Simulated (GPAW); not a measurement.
**BaF2 (Fm-3m): refractive index against wavelength**

The refractive index of BaF2 (Fm-3m) below the direct gap (6.87 eV on the mesh) is read from one computed spectrum, n = √(Re ε).

Cell: a, b, c = 4.384, 4.384, 4.384 Å (primitive vectors), 3 atoms.

Method: GPAW 26.7.0, PBE, RPA, k-mesh 9×9×9, local fields up to 70 eV, Lorentzian half width 0.12 eV.

Launch of the response step: `OMP_NUM_THREADS=1 python df.py`. The run took 90 s, its band step included, on 1 thread of Arm Neoverse V2 (shared host).

```
wavelength (nm)  photon energy E (eV)       n
            633                 1.959  1.5112
            532                 2.331  1.5160
            450                 2.755       ?
            405                 3.061  1.5285
            365                 3.397  1.5358
            308                 4.025  1.5528
            266                 4.661  1.5753
```

In the single-oscillator model n² − 1 = E₀E_d/(E₀² − E²), so 1/(n² − 1) = E₀/E_d − E²/(E₀E_d) is linear in E².

Working, on the rows shown:

| x = E² (eV²) | y = 1/(n² − 1) |
| --- | --- |
| 3.83641 | 0.778983 |
| 5.43137 | 0.770264 |
| 9.37179 | 0.748328 |
| 11.5384 | 0.736008 |
| 16.2043 | 0.708623 |
| 21.7255 | 0.67496 |

Means: x̄ = 11.351, ȳ = 0.73619. Σ(x − x̄)(y − ȳ) = -1.316, Σ(x − x̄)² = 226.6. Slope = -1.316 / 226.6 = -0.005808; intercept = ȳ − slope · x̄ = 0.80212. Turned back into n, the line misses the rows shown by at most 0.00068.

**Question.** Predict the last column of the withheld row from the fit.

**Answer.** At x = 7.5912 the line gives y = 0.75803, that is 1.5229. The run gave 1.5228, so the interpolation is off by 9.3e-05, 0.1 % of the range in the table.

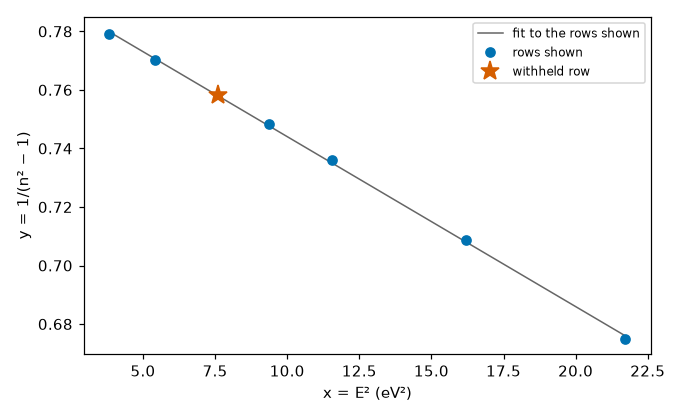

Refitted with all rows, the slope is -0.00581 and the intercept 0.80217. These give E₀ = √(intercept/−slope) = 11.75 eV and E_d = E₀/intercept = 14.6 eV; E₀ is 1.7 times the direct gap. The electronic limit at long wavelengths, without lattice vibrations, is n = √(1 + 1/intercept) = 1.499. Excitons are left out; PBE gaps are as a rule too small. The values come from a sum over the points of one k-mesh and carry its error, which grows as the direct gap shrinks. This version of GPAW has incomplete matrix elements in the optical limit, which can lower ε − 1 by up to a tenth where first-row anions or d states rule. Spin-orbit coupling is left out.

[Logs are printed without paths, hosts, clocks, repeated set-up lines and the standing remarks that a program may print on its own settings, such as how far it seeks lower states.]
